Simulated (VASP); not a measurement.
# Electron bands of InSe, by element

InSe, trigonal, space group R3m (No. 160), with a = 3.978 Å and c = 24.351 Å. An LDA calculation by VASP (7 × 7 × 7 k-points). The size of the dots shows how much of each state lies on each element, as shares of the weight projected on atoms.

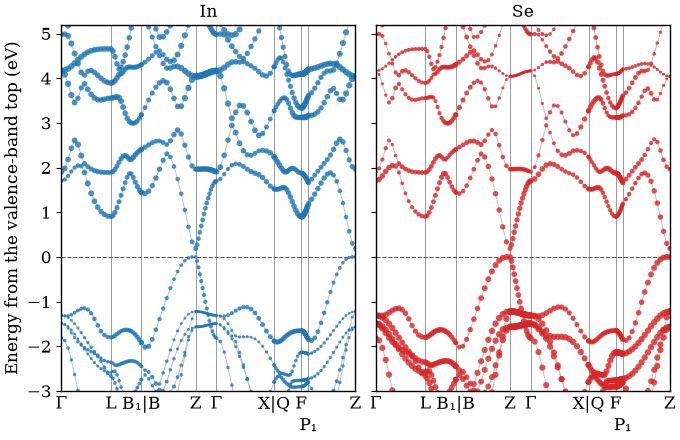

At the valence-band top, between Z and P₁ (about 7 % of the way from Z), 73 % of the weight lies on Se and 27 % on In. At the conduction-band bottom, at Z, 52 % of the weight lies on Se and 48 % on In. Along this path the valence-band top lies between Z and P₁ (about 7 % of the way from Z) and the conduction-band bottom at Z. The gap is 0.19 eV, only 2 meV less than the smallest vertical one. Another maximum, between Z and B (about 7 % of the way from Z), lies only 1 meV lower. Spin–orbit coupling is left out; with In in the crystal it would split and shift some of these bands, gaps included.

The run (VASP, SCF and bands, LDA, InSe, 4 atoms, k-mesh 7×7×7, cutoff 400 eV) took 5.7 min on 4 MPI ranks of AMD EPYC 7R43 (Zen 3), shared host.
